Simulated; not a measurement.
**Run report: BSi2NH5Cl, molecular dynamics**

System: BSi2NH5Cl, SMILES BN1[SiH2][SiH]1Cl.
Method: UKS BLYP/def2-SVP.

The geometry comes from this level: PBE0-D4/def2-TZVP. Figures and captions count atoms from 1; the log counts them from 0 in places.

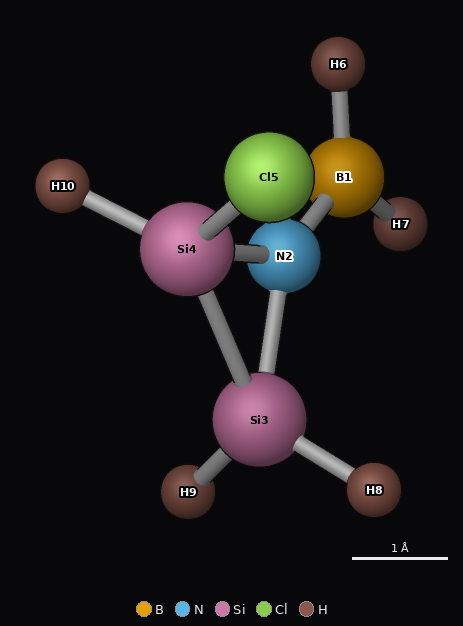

**Figure 1.** The input geometry (ball-and-stick view, seen at an oblique angle; atoms are numbered from 1 in the order of the input).

### Results in brief

```csv
quantity,value
outcome,finished
mean temperature over the second half,204 K
trajectory,"20 steps, 20 fs"
ensemble,nve
temperature in the input,300 K
time step,1 fs
potential energy (last step),−30515.0221 eV
SCF solution under orbital rotations (last step),stable
largest force (length of the vector) (last step),1.345 eV/Å
dipole moment (last step),1.96 D
hardware,"4 threads of Arm Neoverse V1, 23 GiB of memory available, shared host"
wall time,40 s (CPU time 2.5 min)
peak memory,0.5 GiB
```

### Notes

So short a trajectory is not equilibrated.

### Input
```yaml
crystal:
  periodic: [false, false, false]
  atoms:
    - {symbol: B, position_ang: [-0.809861, 1.210494, 0.959766]}
    - {symbol: N, position_ang: [-0.135301, 0.225311, 0.215612]}
    - {symbol: Si, position_ang: [0.232219, -1.510210, 0.271465]}
    - {symbol: Si, position_ang: [0.846286, 0.028939, -1.213529]}
    - {symbol: Cl, position_ang: [-0.103192, 0.311546, -3.003322]}
    - {symbol: H, position_ang: [-0.834846, 2.341002, 0.560062]}
    - {symbol: H, position_ang: [-1.348905, 0.909444, 1.988787]}
    - {symbol: H, position_ang: [-0.926708, -2.408578, 0.053849]}
    - {symbol: H, position_ang: [1.055394, -1.957371, 1.421912]}
    - {symbol: H, position_ang: [2.108015, 0.798324, -1.251603]}
basis:
  gaussian: {orbitals: def2-SVP}
magnetization: {spin_polarized: true, initial_magnetization: 0}
hamiltonian: {xc: {name: BLYP}}
md: {timestep: 1 fs, n_steps: 20, ensemble: nve, temperature: 300, initial_velocities: maxwell_boltzmann, seed: 935}
```

Command:
```bash
dft run in.yaml --threads 4 --pin off --events-out ev --progress --plain --max-ram 10444MiB
```

### Output
```
Functional definition: BLYP
  name "BLYP"
  cite "Becke, Phys. Rev. A 38, 3098 (1988) doi:10.1103/PhysRevA.38.3098"
  cite "Lee, Yang & Parr, Phys. Rev. B 37, 785 (1988) doi:10.1103/PhysRevB.37.785"
  parameter beta = 0.0042
  parameter a = 0.04918
  parameter b = 0.132
  parameter c = 0.2533
  parameter d = 0.349
  exchange = b88_x(beta = beta)
  correlation = lyp_c(a = a, b = b, c = c, d = d)
1203 factors; their error is unknown
mean field evaluation 1: about -30505.1400 eV, gradient 4.7e1 eV
mean field evaluation 2: about -30445.4049 eV, gradient 1.1e2 eV
mean field evaluation 4: about -30514.9789 eV, gradient 5.6e0 eV
mean field evaluation 8: about -30515.1529 eV, gradient 1.3e-1 eV
mean field evaluation 16: about -30515.0648 eV, gradient 1.5e-4 eV
mean field -30515.06479310 eV, -1121.4079472926 hartree, gradient 3.4e-5 eV, S^2 0.000000; 0 other end points of the search recorded, 0 dependent functions left out
the calculation of the forces begins
reference -30515.06517918 eV, -1121.4079614809 hartree; 31, 31 occupied and 76, 76 virtual orbitals, 1203 factors
md step     0: t =     0.00 fs  T =   300.0 K  F+E_penalty+E_count = -30515.06479310 eV  E_kin = 0.310224 eV  conserved = -30514.75456910 eV  (30 SCF iters)
these checks for a lower state are left out or cut short: starts, cluster_reference, orbital_swaps, neighbouring_geometries, increment
1203 factors; their error is unknown
mean field -30515.03694980 eV, -1121.4069240704 hartree, gradient 1.8e-5 eV, S^2 0.000000; 0 other end points of the search recorded, 0 dependent functions left out
[... from here on the field's lines of each further geometry are left out, up to the last ...]
md step     1: t =     1.00 fs  T =   274.2 K  F+E_penalty+E_count = -30515.03694980 eV  E_kin = 0.283541 eV  conserved = -30514.75340894 eV  (31 SCF iters)
md step     2: t =     2.00 fs  T =   232.8 K  F+E_penalty+E_count = -30514.99221814 eV  E_kin = 0.240709 eV  conserved = -30514.75150940 eV  (31 SCF iters)
md step     3: t =     3.00 fs  T =   201.3 K  F+E_penalty+E_count = -30514.95869856 eV  E_kin = 0.208134 eV  conserved = -30514.75056420 eV  (31 SCF iters)
md step     4: t =     4.00 fs  T =   193.1 K  F+E_penalty+E_count = -30514.95082960 eV  E_kin = 0.199661 eV  conserved = -30514.75116890 eV  (31 SCF iters)
md step     5: t =     5.00 fs  T =   200.8 K  F+E_penalty+E_count = -30514.96011439 eV  E_kin = 0.207638 eV  conserved = -30514.75247679 eV  (32 SCF iters)
md step     6: t =     6.00 fs  T =   206.4 K  F+E_penalty+E_count = -30514.96681090 eV  E_kin = 0.213440 eV  conserved = -30514.75337062 eV  (31 SCF iters)
md step     7: t =     7.00 fs  T =   196.6 K  F+E_penalty+E_count = -30514.95667293 eV  E_kin = 0.203283 eV  conserved = -30514.75338986 eV  (33 SCF iters)
md step     8: t =     8.00 fs  T =   170.5 K  F+E_penalty+E_count = -30514.92893421 eV  E_kin = 0.176324 eV  conserved = -30514.75261041 eV  (33 SCF iters)
md step     9: t =     9.00 fs  T =   139.6 K  F+E_penalty+E_count = -30514.89571481 eV  E_kin = 0.144343 eV  conserved = -30514.75137144 eV  (31 SCF iters)
md step    10: t =    10.00 fs  T =   121.6 K  F+E_penalty+E_count = -30514.87616861 eV  E_kin = 0.125751 eV  conserved = -30514.75041774 eV  (32 SCF iters)
md step    11: t =    11.00 fs  T =   129.6 K  F+E_penalty+E_count = -30514.88462165 eV  E_kin = 0.134024 eV  conserved = -30514.75059770 eV  (32 SCF iters)
md step    12: t =    12.00 fs  T =   161.0 K  F+E_penalty+E_count = -30514.91834035 eV  E_kin = 0.166510 eV  conserved = -30514.75183060 eV  (32 SCF iters)
md step    13: t =    13.00 fs  T =   199.2 K  F+E_penalty+E_count = -30514.95901313 eV  E_kin = 0.205963 eV  conserved = -30514.75305050 eV  (32 SCF iters)
md step    14: t =    14.00 fs  T =   226.8 K  F+E_penalty+E_count = -30514.98807368 eV  E_kin = 0.234556 eV  conserved = -30514.75351750 eV  (32 SCF iters)
md step    15: t =    15.00 fs  T =   236.7 K  F+E_penalty+E_count = -30514.99804202 eV  E_kin = 0.244717 eV  conserved = -30514.75332457 eV  (32 SCF iters)
md step    16: t =    16.00 fs  T =   231.6 K  F+E_penalty+E_count = -30514.99221359 eV  E_kin = 0.239537 eV  conserved = -30514.75267677 eV  (32 SCF iters)
md step    17: t =    17.00 fs  T =   222.0 K  F+E_penalty+E_count = -30514.98135559 eV  E_kin = 0.229617 eV  conserved = -30514.75173836 eV  (32 SCF iters)
md step    18: t =    18.00 fs  T =   221.2 K  F+E_penalty+E_count = -30514.97988001 eV  E_kin = 0.228715 eV  conserved = -30514.75116452 eV  (31 SCF iters)
md step    19: t =    19.00 fs  T =   236.2 K  F+E_penalty+E_count = -30514.99589648 eV  E_kin = 0.244241 eV  conserved = -30514.75165528 eV  (32 SCF iters)
the calculation of the forces begins
reference -30515.02213232 eV, -1121.4063795380 hartree; 31, 31 occupied and 76, 76 virtual orbitals, 1203 factors
1203 factors; their error is unknown
mean field evaluation 192: about -30515.0217 eV, gradient 4.2e-3 eV
mean field -30515.02174018 eV, -1121.4063651268 hartree, gradient 1.8e-5 eV, S^2 0.000000; 1 other end points of the search recorded, 0 dependent functions left out
the calculation of the forces begins
reference -30515.02213232 eV, -1121.4063795380 hartree; 31, 31 occupied and 76, 76 virtual orbitals, 1203 factors
md step    20: t =    20.00 fs  T =   260.0 K  F+E_penalty+E_count = -30515.02174018 eV  E_kin = 0.268843 eV  conserved = -30514.75289739 eV  (32 SCF iters)
```

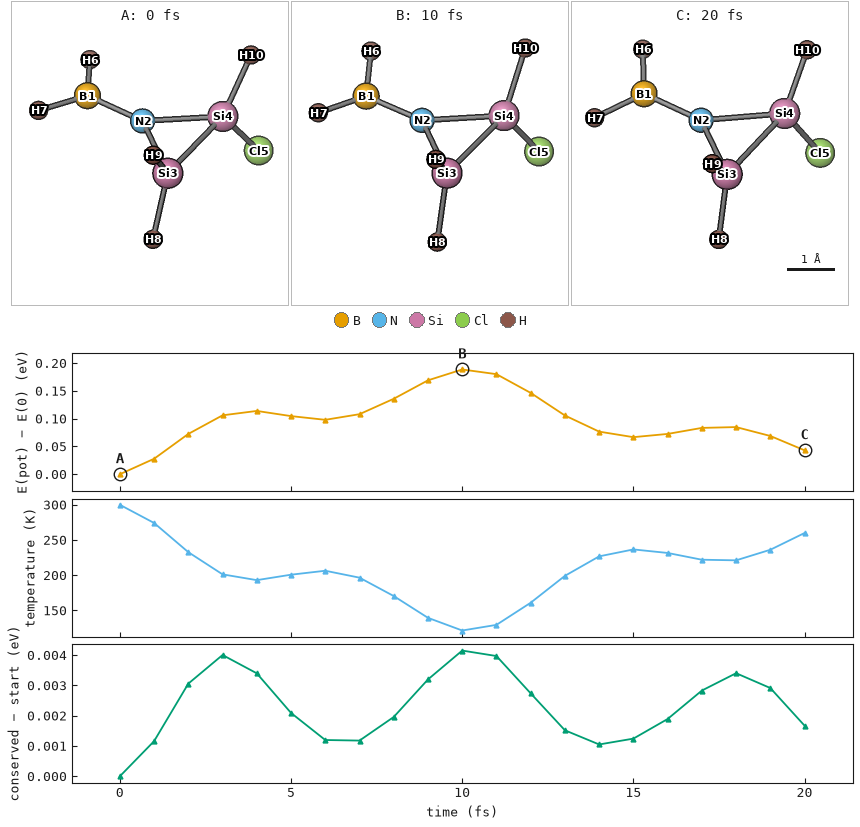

**Figure 2.** Frames of the molecular dynamics (ball-and-stick, seen at a tilt) above the curves, on which the letters mark them. The trajectory kept here has 21 frames over 20 fs. The temperature starts at 300 K, ranges from 122 to 300 K and averages 204 K over the second half. The potential energy ends 0.043 eV above its first value. The conserved quantity stays within 0.0042 eV. After an unweighted best fit of the last frame on the first, the root-mean-square displacement is 0.14 Å, and H6 has moved furthest (0.24 Å).

```
Total energy: -30515.02213232 eV, -1121.4063795380 hartree
Atom 0 at    -0.797949     1.215706     1.067982 Å, force    -0.391848     0.362043    -0.174177 eV/Å
Atom 1 at    -0.153002     0.245157     0.242515 Å, force     0.114478     0.290513     0.088287 eV/Å
Atom 2 at     0.204298    -1.525400     0.272994 Å, force     0.796966     0.392508    -0.105346 eV/Å
Atom 3 at     0.895719     0.083777    -1.235269 Å, force    -0.645632    -0.584517     1.025551 eV/Å
Atom 4 at    -0.111404     0.268959    -3.035016 Å, force    -0.153011     0.098859    -0.360378 eV/Å
Atom 5 at    -0.706871     2.445965     0.836299 Å, force     0.050394    -0.769049     0.046188 eV/Å
Atom 6 at    -1.536467     0.835336     1.983967 Å, force     0.393890     0.097483    -0.141133 eV/Å
Atom 7 at    -0.908061    -2.386877    -0.100893 Å, force    -0.618668    -0.482184    -0.169436 eV/Å
Atom 8 at     0.968655    -2.137903     1.430355 Å, force    -0.101711     0.300482    -0.160101 eV/Å
Atom 9 at     2.043344     0.987687    -1.233349 Å, force     0.555142     0.293863    -0.049456 eV/Å
Dipole moment:     0.282230    -0.295596     0.013131 e Å
```

### Trajectory as extended XYZ (Å, eV, eV/Å), 10 of the 21 frames kept, from step=0 to step=20
```
10
Properties=species:S:1:pos:R:3:forces:R:3 step=0 time_fs=0.0 energy=-30515.06479 temperature=300.0
B    -0.8099    1.2105    0.9598   -0.0951   0.1244   0.1045
N    -0.1353    0.2253    0.2156   -0.3962   0.5437   0.4319
Si    0.2322   -1.5102    0.2715    0.1298  -0.9448   0.1872
Si    0.8463    0.0289   -1.2135    0.7743   0.0031  -0.3847
Cl   -0.1032    0.3115   -3.0033   -0.4023   0.1091  -0.7855
H    -0.8348    2.3410    0.5601   -0.0196   0.3908  -0.1179
H    -1.3489    0.9094    1.9888   -0.1891  -0.0768   0.3501
H    -0.9267   -2.4086    0.0538   -0.2098  -0.1804  -0.0335
H     1.0554   -1.9574    1.4219    0.1448  -0.0983   0.2187
H     2.1080    0.7983   -1.2516    0.2633   0.1293   0.0291
10
Properties=species:S:1:pos:R:3:forces:R:3 step=2 time_fs=2.0 energy=-30514.99222 temperature=232.8
B    -0.8098    1.2029    0.9605   -0.3396  -0.1951   1.1028
N    -0.1334    0.2263    0.2167   -0.4177   0.3621   0.3479
Si    0.2278   -1.5077    0.2735    0.8820  -0.5127   0.2791
Si    0.8459    0.0359   -1.2218    0.3235  -0.4583   0.0744
Cl   -0.1012    0.3061   -3.0008   -0.4927   0.1639  -0.9828
H    -0.7710    2.3305    0.5894   -0.1439   0.6803  -0.1862
H    -1.3713    0.8898    2.0283    0.1936   0.1555  -0.5114
H    -0.9062   -2.3619    0.0132   -0.7893  -0.6753  -0.1079
H     1.0681   -1.9846    1.4182   -0.0366  -0.0056   0.0394
H     2.0700    0.8034   -1.2142    0.8206   0.4851  -0.0552
10
Properties=species:S:1:pos:R:3:forces:R:3 step=4 time_fs=4.0 energy=-30514.95083 temperature=193.1
B    -0.8109    1.1948    0.9650   -0.3461   0.2694   1.3922
N    -0.1327    0.2282    0.2188   -0.3938   0.1575   0.2231
Si    0.2245   -1.5060    0.2758    1.0081  -0.5102   0.2418
Si    0.8461    0.0423   -1.2300    0.4302  -0.5383   0.5198
Cl   -0.0998    0.3009   -2.9993   -0.5679   0.2134  -1.1513
H    -0.7127    2.3442    0.6121   -0.2712   0.2943  -0.0418
H    -1.3870    0.8757    2.0495    0.3349   0.2538  -0.8738
H    -0.9144   -2.3399   -0.0314   -0.7522  -0.6966  -0.0638
H     1.0793   -2.0120    1.4160   -0.2133   0.0844  -0.1240
H     2.0619    0.8261   -1.1789    0.7713   0.4723  -0.1221
10
Properties=species:S:1:pos:R:3:forces:R:3 step=7 time_fs=7.0 energy=-30514.95667 temperature=196.6
B    -0.8144    1.1854    0.9805    0.2170   1.3230   0.6464
N    -0.1335    0.2319    0.2230   -0.3180  -0.0465   0.0484
Si    0.2219   -1.5049    0.2798    0.0933  -1.0097  -0.2973
Si    0.8478    0.0506   -1.2407    1.3139  -0.0777   1.1774
Cl   -0.0988    0.2936   -2.9995   -0.6438   0.2685  -1.3222
H    -0.6465    2.3780    0.6454   -0.4633  -0.5044   0.1840
H    -1.3890    0.8716    2.0231    0.0012   0.0935  -0.3175
H    -0.9710   -2.3503   -0.0996    0.2192  -0.0577   0.2699
H     1.0803   -2.0468    1.4037   -0.2844   0.1187  -0.1283
H     2.0961    0.8883   -1.1358   -0.1351  -0.1078  -0.2607
10
Properties=species:S:1:pos:R:3:forces:R:3 step=9 time_fs=9.0 energy=-30514.89571 temperature=139.6
B    -0.8161    1.1844    0.9941    0.7680   1.5409  -0.2324
N    -0.1352    0.2342    0.2260   -0.2662  -0.0887  -0.0110
Si    0.2205   -1.5058    0.2821   -0.4933  -1.1055  -0.7539
Si    0.8509    0.0560   -1.2460    1.6595   0.1582   1.5268
Cl   -0.0991    0.2890   -3.0014   -0.6584   0.2859  -1.3594
H    -0.6234    2.3812    0.6751   -0.4924  -0.5470   0.1779
H    -1.3884    0.8743    1.9869   -0.4616  -0.1554   0.5087
H    -1.0044   -2.3642   -0.1343    0.6958   0.2557   0.4478
H     1.0676   -2.0645    1.3894   -0.1825   0.0645   0.0327
H     2.1181    0.9283   -1.1187   -0.5688  -0.4085  -0.3372
10
Properties=species:S:1:pos:R:3:forces:R:3 step=11 time_fs=11.0 energy=-30514.88462 temperature=129.6
B    -0.8151    1.1888    1.0070    0.9148   1.0614  -0.5396
N    -0.1377    0.2363    0.2290   -0.2077  -0.0884  -0.0269
Si    0.2185   -1.5082    0.2833   -0.7620  -0.9069  -1.0889
Si    0.8563    0.0615   -1.2491    1.5972   0.1811   1.7298
Cl   -0.1000    0.2847   -3.0047   -0.6346   0.2846  -1.3191
H    -0.6188    2.3646    0.7113   -0.3980  -0.0977   0.0439
H    -1.4047    0.8713    1.9689   -0.6367  -0.2709   0.8423
H    -1.0121   -2.3688   -0.1522    0.7997   0.3263   0.4884
H     1.0482   -2.0798    1.3764   -0.0283  -0.0103   0.2323
H     2.1193    0.9532   -1.1145   -0.6445  -0.4792  -0.3621
10
Properties=species:S:1:pos:R:3:forces:R:3 step=13 time_fs=13.0 energy=-30514.95901 temperature=199.2
B    -0.8111    1.1969    1.0183    0.3872  -0.0229   0.0646
N    -0.1407    0.2382    0.2320   -0.1408  -0.0547  -0.0136
Si    0.2155   -1.5118    0.2831   -0.5983  -0.5001  -1.1500
Si    0.8639    0.0673   -1.2499    1.1347  -0.0222   1.7588
Cl   -0.1016    0.2808   -3.0095   -0.5702   0.2641  -1.1978
H    -0.6292    2.3450    0.7491   -0.2198   0.6156  -0.1436
H    -1.4439    0.8587    1.9808   -0.2298  -0.0938   0.2931
H    -0.9900   -2.3615   -0.1517    0.5233   0.1543   0.3751
H     1.0275   -2.0953    1.3721    0.0764  -0.0366   0.3398
H     2.0966    0.9604   -1.1239   -0.3629  -0.3037  -0.3264
10
Properties=species:S:1:pos:R:3:forces:R:3 step=16 time_fs=16.0 energy=-30514.99221 temperature=231.6
B    -0.8032    1.2080    1.0363   -0.4653  -0.7778   0.7609
N    -0.1459    0.2408    0.2363   -0.0378   0.0750   0.0378
Si    0.2097   -1.5182    0.2800    0.4349   0.2917  -0.6375
Si    0.8778    0.0756   -1.2467   -0.0840  -0.6368   1.5270
Cl   -0.1052    0.2754   -3.0191   -0.4129   0.2038  -0.8889
H    -0.6592    2.3620    0.7948   -0.0580   0.6822  -0.1838
H    -1.5117    0.8365    2.0111    0.5284   0.2387  -0.5829
H    -0.9279   -2.3449   -0.1276   -0.4512  -0.4714  -0.0275
H     1.0015   -2.1201    1.3887    0.0324   0.0907   0.1876
H     2.0443    0.9547   -1.1603    0.5136   0.3038  -0.1928
10
Properties=species:S:1:pos:R:3:forces:R:3 step=18 time_fs=18.0 energy=-30514.97988 temperature=221.2
B    -0.7995    1.2122    1.0513   -0.5968  -0.2317   0.4971
N    -0.1495    0.2427    0.2393    0.0375   0.1863   0.0676
Si    0.2063   -1.5222    0.2766    0.9927   0.5958  -0.2293
Si    0.8872    0.0803   -1.2419   -0.6756  -0.8560   1.2915
Cl   -0.1081    0.2721   -3.0267   -0.2858   0.1519  -0.6314
H    -0.6827    2.4061    0.8165   -0.0218  -0.1244  -0.0481
H    -1.5361    0.8311    2.0083    0.6511   0.2616  -0.5929
H    -0.9018   -2.3524   -0.1103   -0.8914  -0.7408  -0.2244
H     0.9861   -2.1332    1.4097   -0.0563   0.2200  -0.0157
H     2.0284    0.9615   -1.1946    0.8464   0.5372  -0.1143
10
Properties=species:S:1:pos:R:3:forces:R:3 step=20 time_fs=20.0 energy=-30515.02174 temperature=260.0
B    -0.7979    1.2157    1.0680   -0.3918   0.3620  -0.1742
N    -0.1530    0.2452    0.2425    0.1145   0.2905   0.0883
Si    0.2043   -1.5254    0.2730    0.7970   0.3925  -0.1053
Si    0.8957    0.0838   -1.2353   -0.6456  -0.5845   1.0256
Cl   -0.1114    0.2690   -3.0350   -0.1530   0.0989  -0.3604
H    -0.7069    2.4460    0.8363    0.0504  -0.7690   0.0462
H    -1.5365    0.8353    1.9840    0.3939   0.0975  -0.1411
H    -0.9081   -2.3869   -0.1009   -0.6187  -0.4822  -0.1694
H     0.9687   -2.1379    1.4304   -0.1017   0.3005  -0.1601
H     2.0433    0.9877   -1.2333    0.5551   0.2939  -0.0495
```

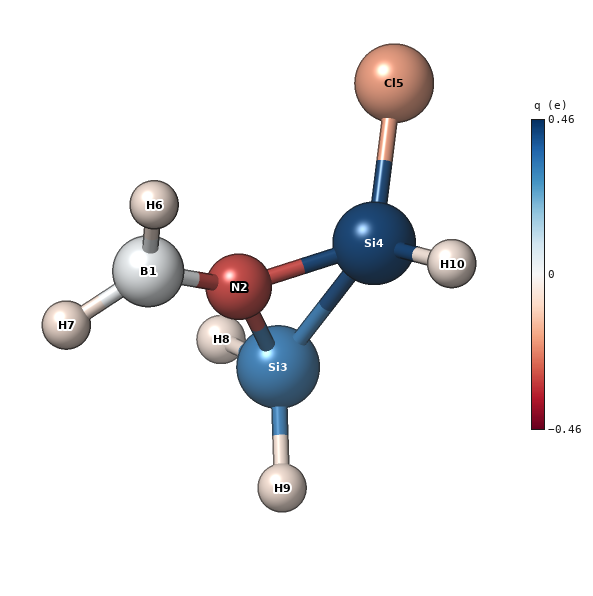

**Figure 3.** Mulliken charges, as the colour of each atom (ball-and-stick view, seen at a tilt; atoms are numbered from 1 in the order of the input). By element: B +0.02, N −0.31, Si +0.33 to +0.44, Cl −0.20 and H −0.06 to −0.05 e.
